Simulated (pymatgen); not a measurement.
# Au seen with X-rays and with neutrons

Gold (Au) in the cubic space group Fm3̄m, a = 4.070 Å. Both patterns were computed from this one structure by kinematic theory, for Cu Kα₁ radiation (1.5406 Å) and neutrons of 1.1545 Å (nuclear scattering alone). The axis d doesn’t depend on the wavelength, so lines of the same planes stand at the same place.

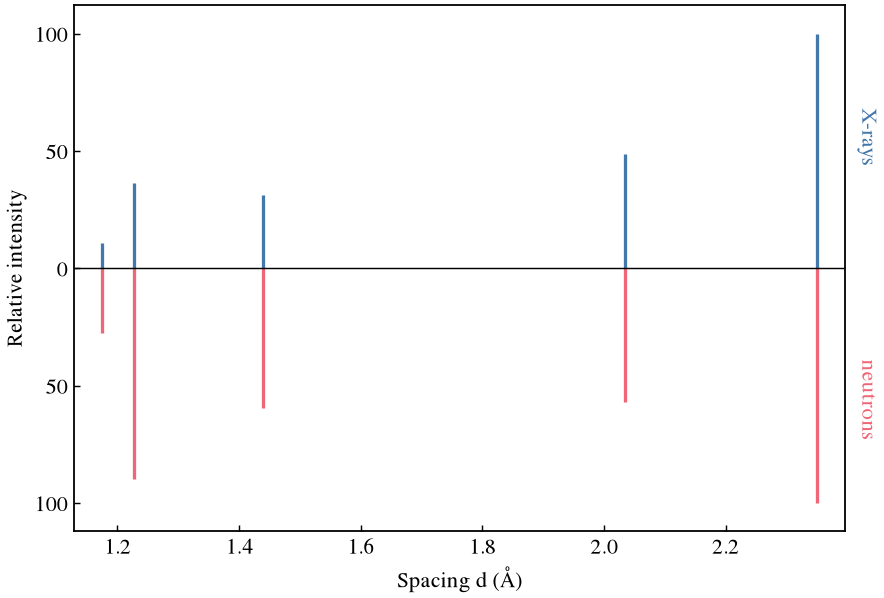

(111), at d = 2.350 Å, is the strongest line with both in the range shown. (311) goes from 36 % with X-rays to 90 % with neutrons. The X-ray pattern was computed with a B factor of 0.4 Å², the neutron pattern with the atoms at rest. Both patterns are scaled to their strongest line in the range shown; lines under about 1 % are missing.

What the underlying runs cost (pymatgen, Au), all on 1 thread of Arm Neoverse N1, shared host:

| run | wall time |
| --- | --- |
| X-ray powder pattern | 3.5 s |
| neutron powder pattern | 3.5 s |
